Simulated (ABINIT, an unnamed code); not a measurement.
# Quasiparticle gap of GeAs (P-1) in ABINIT, part 2 of 2

Aim: the G0W0 gap of GeAs (P-1) on LDA, step by step.

ABINIT 10.8.3; LDA and many-body steps on it, plane waves. Known limits of the many-body steps: not at the basis limit; no spin-orbit coupling; coarse k mesh.

So far. Step 2 (Ground state): The gap is direct, at (0.000, 0.500, 0.500). Step 3 (Empty states on the mesh, 4×1×1 mesh, 327 bands): On this mesh the gap is 1.795 eV. The earlier step found 0.454 eV, so this mesh misses an edge.

## 4. Screening, 4×1×1 mesh, 299 bands, screening to 149.7 eV

The RPA dielectric matrix is built and inverted for each q.

This step: RPA screening on LDA, plane waves, norm-conserving pseudopotentials.

File run.abi:

```
acell 3*1.0 Angstrom
rprim 
  3.787645495100 0.000000000000 -0.000000000000
  1.887995809900 8.255330225300 -0.000000000000
  0.004395107100 2.585359064700 9.476720367000
ntypat 2
znucl 32 33
natom 12
typat 1 1 1 1 1 1 2 2 2 2 2 2
xred 
  0.260120580000 0.479682530000 0.209101050000
  0.739879420000 0.520317470000 0.790898950000
  0.368224670000 0.261565110000 0.080830180000
  0.631775330000 0.738434890000 0.919169820000
  0.931813580000 0.135015620000 0.409409910000
  0.068186420000 0.864984380000 0.590590090000
  0.662321930000 0.675741020000 0.177518430000
  0.337678070000 0.324258980000 0.822481570000
  0.960767890000 0.074929880000 0.174375210000
  0.039232110000 0.925070120000 0.825624790000
  0.346341840000 0.306570800000 0.453004340000
  0.653658160000 0.693429200000 0.546995660000
pp_dirpath "pseudos"
pseudos "Ge.upf, As.upf"
ecut 56
ngkpt 4 1 1
nshiftk 1
shiftk 0 0 0
kptopt 1
chksymbreak 0
istwfk *1
occopt 1
irdwfk 1
optdriver 3
nband 299
ecuteps 5.5
inclvkb 2
awtr 1
symchi 1
indata_prefix "in"
outdata_prefix "out"
tmpdata_prefix "tmp"
```

Command:

```bash
> OMP_NUM_THREADS=1 mpirun -n 4 abinit run.abi > log
```

Numbers of over 12 decimals in the logs are rounded to 6 here.

Output:

```text
.Version 10.8.3 of ABINIT. v10.8.2 released Aug 2026.

 Symmetries : space group P-1 (#  2); Bravais aP (primitive triclinic)
[... echo of the input left out ...]
== DATASET  1 ==================================================================
-   mpi_nproc: 4, omp_nthreads: 1 (-1 if OMP is not activated)

--- !DatasetInfo
iteration_state: {dtset: 1, }
dimensions: {natom: 12, nkpt: 3, mband: 299, nsppol: 1, nspinor: 1, nspden: 1, mpw: 40054, }
cutoff_energies: {ecut:  56.0, pawecutdg:  -1.0, }
electrons: {nelect:   2.70000000E+02, charge:   0.00000000E+00, occopt:   1.00000000E+00, tsmear:   1.00000000E-02, }

 SCREENING: Calculation of the susceptibility and dielectric matrices

 Based on a program developped by R.W. Godby, V. Olevano, G. Onida, and L. Reining.
 Incorporated in ABINIT by V. Olevano, G.-M. Rignanese, and M. Torrent.
.Using double precision arithmetic ; gwpc =  8

[... cell and pseudopotentials left out ...]
--------------------------------------------------------------------------------

 ==== K-mesh for the wavefunctions ====
 Number of points in the irreducible wedge :     3
[... list of points left out ...]
 Together with  2 symmetry operations and time-reversal symmetry
 yields     4 points in the full Brillouin Zone.

 ==== Q-mesh for the screening function ====
 Number of points in the irreducible wedge :     3
[... list of points left out ...]
 Together with  2 symmetry operations and time-reversal symmetry
 yields     4 points in the full Brillouin Zone.

 setmesh: FFT mesh size selected  =    32x   72x   90
          total number of points  =       207360

 vcoul_init : cutoff-mode = AUXILIARY_FUNCTION
 q-points for optical limit:   1
     1)      0.000010    0.000020    0.000030

- screening: taking advantage of time-reversal symmetry
- Maximum band index for partially occupied states nbvw = 135
- Remaining bands to be divided among processors   nbcw = 164
- Number of bands treated by each node ~41

 Number of electrons calculated from density =  270.0000; Expected =  270.0000
 average of density, n =  0.135022
 r_s =    1.2092
 omega_plasma =   35.4453 [eV]

 calculating chi0 at frequencies [eV] :
  1    0.000000E+00    0.000000E+00
  2    0.000000E+00    3.544527E+01

--------------------------------------------------------------------------------
  q-point number  1        q = ( 0.000000, 0.000000, 0.000000) [r.l.u.]
--------------------------------------------------------------------------------
[... chi0 elements left out ...]
 For q-point:  0.000010 0.000020 0.000030
  dielectric constant =  10.4709
  dielectric constant without local fields =  12.9477

  Average fulfillment of the sum rule on Im[epsilon] for q-point    1 :     21.49  [%]
[... wings left out ...]
  q-point number  2        q = ( 0.250000, 0.000000, 0.000000) [r.l.u.]
--------------------------------------------------------------------------------
[... chi0 elements left out ...]
  Average fulfillment of the sum rule on Im[epsilon] for q-point    2 :     22.09  [%]

 [... 1 further q-points ...]
```

This step gave:

* ε∞ with local fields, on this mesh, along the program's q direction: 10.47
* the same without local fields: 12.95
* plasma frequency: 35.45 eV
* plane waves in the screening matrix: 1243

Local fields lower ε∞ by 19 %. On a Γ-centred mesh this coarse the value itself is usually too large, while a short band sum pulls it down.

## 5. Self-energy, 4×1×1 mesh, 299 bands, screening to 149.7 eV

The self-energy is evaluated for the states that the input lists, and the levels follow from it, in one-shot runs by the linearised quasiparticle equation.

This step: G0W0 on LDA, plane waves, norm-conserving pseudopotentials.

Edit run.abi of step 4 so:

```diff
@@ -33,8 +33,17 @@
 irdwfk 1
-optdriver 3
+optdriver 4
 nband 299
+gwcalctyp 0
+ecutsigx 56
+symsigma 1
+nkptgw 2
+kptgw 
+  0.2500000000 0.0000000000 0.0000000000
+  0.0000000000 0.0000000000 0.0000000000
+bdgw 
+  134 137
+  134 137
 ecuteps 5.5
-inclvkb 2
-awtr 1
-symchi 1
+irdscr 1
+ppmodel 1
 indata_prefix "in"
```

Output:

```text
.Version 10.8.3 of ABINIT. v10.8.2 released Aug 2026.

 Symmetries : space group P-1 (#  2); Bravais aP (primitive triclinic)
[... echo of the input left out ...]
== DATASET  1 ==================================================================
-   mpi_nproc: 4, omp_nthreads: 1 (-1 if OMP is not activated)

--- !DatasetInfo
iteration_state: {dtset: 1, }
dimensions: {natom: 12, nkpt: 3, mband: 299, nsppol: 1, nspinor: 1, nspden: 1, mpw: 40054, }
cutoff_energies: {ecut:  56.0, pawecutdg:  -1.0, }
electrons: {nelect:   2.70000000E+02, charge:   0.00000000E+00, occopt:   1.00000000E+00, tsmear:   1.00000000E-02, }

 SIGMA: Calculation of the GW corrections

 Based on a program developped by R.W. Godby, V. Olevano, G. Onida, and L. Reining.
 Incorporated in ABINIT by V. Olevano, G.-M. Rignanese, and M. Torrent.
.Using double precision arithmetic ; gwpc =  8

[... cell and pseudopotentials left out ...]
--------------------------------------------------------------------------------

 ==== K-mesh for the wavefunctions ====
 Number of points in the irreducible wedge :     3
[... list of points left out ...]
 Together with  2 symmetry operations and time-reversal symmetry
 yields     4 points in the full Brillouin Zone.

 ==== Q-mesh for screening function ====
 Number of points in the irreducible wedge :     3
[... list of points left out ...]
 Together with  2 symmetry operations and time-reversal symmetry
 yields     4 points in the full Brillouin Zone.

 vcoul_init : cutoff-mode = AUXILIARY_FUNCTION
 q-points for optical limit:   1
     1)      0.000010    0.000020    0.000030
 setmesh: FFT mesh size selected  =    50x  108x  125
          total number of points  =       675000

 Number of electrons calculated from density =  270.0000; Expected =  270.0000
 average of density, n =  0.135022
 r_s =    1.2092
 omega_plasma =   35.4453 [eV]

 === KS Band Gaps ===
  >>>> For spin  1
   Minimum direct gap =   1.8136 [eV], located at k-point      :   0.0000  0.0000  0.0000
   Fundamental gap    =   1.7954 [eV], Top of valence bands at :   0.2500  0.0000  0.0000
                                       Bottom of conduction at :   0.0000  0.0000  0.0000
 SIGMA fundamental parameters:
 PLASMON POLE MODEL  1
 number of plane-waves for SigmaX                39945
 number of plane-waves for SigmaC and W           1243
 number of plane-waves for wavefunctions         39945
 number of bands                                   299
 number of independent spin polarizations            1
 number of spinorial components                      1
 number of k-points in IBZ                           3
 number of q-points in IBZ                           3
 number of symmetry operations                       2
 number of k-points in BZ                            4
 number of q-points in BZ                            4
 number of frequencies for dSigma/dE                 9
 frequency step for dSigma/dE [eV]                0.25
 number of omega for Sigma on real axis              0
 max omega for Sigma on real axis  [eV]           0.00
 zcut for avoiding poles [eV]                     0.10

 EPSILON^-1 parameters (SCR file):
 dimension of the eps^-1 matrix on file           1243
 dimension of the eps^-1 matrix used              1243
 number of plane-waves for wavefunctions         39945
 number of bands                                   299
 number of q-points in IBZ                           3
 number of frequencies                               2
 number of real frequencies                          1
 number of imag frequencies                          1

 matrix elements of self-energy operator (all in [eV])

 Perturbative Calculation

--- !SelfEnergy_ee
iteration_state: {dtset: 1, }
kpoint     : [   0.250,    0.000,    0.000, ]
spin       : 1
KS_gap     :    2.409
QP_gap     :    3.104
Delta_QP_KS:    0.695
data: !SigmaeeData |
     Band     E0 <VxcDFT>   SigX SigC(E0)      Z dSigC/dE  Sig(E)    E-E0       E
      134   3.596 -13.207 -14.821   1.895   0.780  -0.282 -12.988   0.219   3.814
      135   4.057 -13.389 -14.746   1.692   0.784  -0.276 -13.126   0.263   4.320
      136   6.466 -12.776  -8.343  -3.224   0.792  -0.263 -11.818   0.958   7.424
      137   6.690 -12.425  -8.109  -3.181   0.792  -0.262 -11.526   0.900   7.589

--- !SelfEnergy_ee
iteration_state: {dtset: 1, }
kpoint     : [   0.000,    0.000,    0.000, ]
spin       : 1
KS_gap     :    1.814
QP_gap     :    2.334
Delta_QP_KS:    0.521
data: !SigmaeeData |
     Band     E0 <VxcDFT>   SigX SigC(E0)      Z dSigC/dE  Sig(E)    E-E0       E
      134   3.892 -13.971 -15.315   1.744   0.785  -0.274 -13.657   0.314   4.206
      135   4.039 -13.995 -15.312   1.726   0.786  -0.272 -13.673   0.322   4.360
      136   5.852 -12.120  -7.993  -3.069   0.796  -0.256 -11.278   0.842   6.695
      137   6.260 -12.373  -8.008  -3.258   0.796  -0.257 -11.492   0.881   7.141

== END DATASET(S) ==============================================================
================================================================================

 -outvars: echo values of variables after computation  --------
           etotal      0.0000000000E+00
            nband         299
             nkpt           3
          spgroup           2
 [... the other variables as echoed above ...]

 Calculation completed.
```

Numbers from this step:

* G0W0 gap on the points computed: 2.335 eV
* starting gap on the mesh: 1.795 eV
* k of the valence top: 0, 0, 0
* k of the conduction bottom: 0, 0, 0
* Z at the valence top: 0.786
* Z at the conduction bottom: 0.796
* least direct G0W0 gap on the computed points: 2.335 eV

The gap on the mesh goes from 1.80 eV to 2.33 eV, a correction of +0.54 eV. The start differs from the 0.45 eV found before because the two sample other k points.

Limits: finite bands, cutoff and mesh; no spin-orbit coupling; coarse k mesh. v1 is the top filled band, c1 the lowest empty one. The levels before and after the correction (eV, zero at the valence-band top of each column):

|  | conduction bottom | valence top |
| --- | --- | --- |
| Kohn-Sham | 1.80 | 0.00 |
| G0W0 | 2.33 | 0.00 |

|  | level | energy (eV) |
| --- | --- | --- |
| Kohn-Sham | Γ v2 | -0.165 |
| Kohn-Sham | Γ v1 | -0.018 |
| Kohn-Sham | Γ c1 | 1.795 |
| Kohn-Sham | Γ c2 | 2.203 |
| G0W0 | Γ v2 | -0.154 |
| G0W0 | Γ v1 | 0.000 |
| G0W0 | Γ c1 | 2.335 |
| G0W0 | Γ c2 | 2.781 |

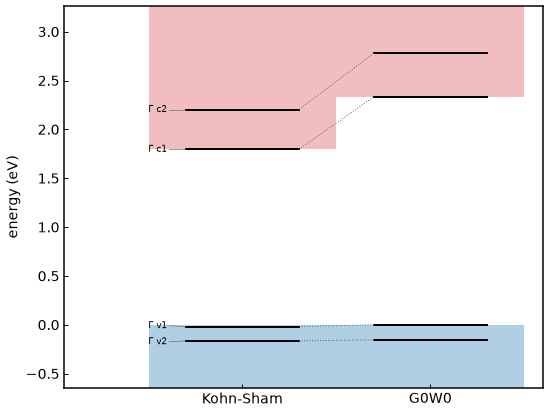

Levels before and after the correction. Shaded: valence and conduction bands.

## 7. Summary of results

```yaml
lda_gap: 0.45 eV, direct
g0w0_gap_on_the_mesh: 2.33 eV
g0w0_gap_over_the_zone_rigid_shift: 0.99 eV
gw_settings: 4×1×1 mesh, 299 bands, screening to 149.7 eV, Godby-Needs plasmon pole
known_limits: not at the basis limit; no spin-orbit coupling; coarse k mesh
```

**Reading.** G0W0 moves the gap on the mesh from 1.80 eV to 2.33 eV (+0.54 eV), with Z of 0.79 and 0.80 at the edges. The mesh misses the band edges by 1.34 eV in all; a rigid shift gives 0.99 eV for the zone. Local fields lower the RPA ε∞ on this mesh from 12.95 to 10.47; a Γ-centred mesh this coarse tends to raise both, most where the direct gap is narrow, while a short band sum lowers them. Only 2 of the mesh's irreducible points were corrected, so a valley elsewhere could overtake. Bands and cutoff are finite, so the gap is not at the basis limit. The miss can reach some tenths of an eV and take either sign; the mesh is an error of its own. In the G0W0 run levels were corrected at 2 k points alone, so a gap called «on the mesh» is the least over those, and an edge elsewhere would be missed. A denser mesh or path gives a starting gap of 0.45 eV: the GW mesh misses a band edge, so its gaps are not the fundamental one. The 4×1×1 mesh is coarse for this cell, which bears on the long-range parts of exchange and screening. The many-body steps are scalar-relativistic: spin-orbit coupling is not in them.

[Paths, hosts, dates, memory and timing lines, banners, echoed tables and standing remarks are left out of the program output.]

[Logs are printed without paths, hosts, clocks, repeated set-up lines and the standing remarks that a program may print on its own settings, such as how far it seeks lower states.]

[Runs of the session that timed out or met a known fault of the program may be left out.]

[Hosts, paths, dates, database ids (printed as entryN), source tags and the programs' standing remarks are cut or masked in the printed files.]

[G0W0 gaps are taken among the corrected bands and points alone; a level outside them can change the order at an edge.]

[Where the unnamed code stands beside ABINIT at settings called matched, ABINIT's density can come from a denser mesh and the files from another edition; pairs whose starting gaps differed by over 0.03 eV were left out, so agreement reads better than it is.]
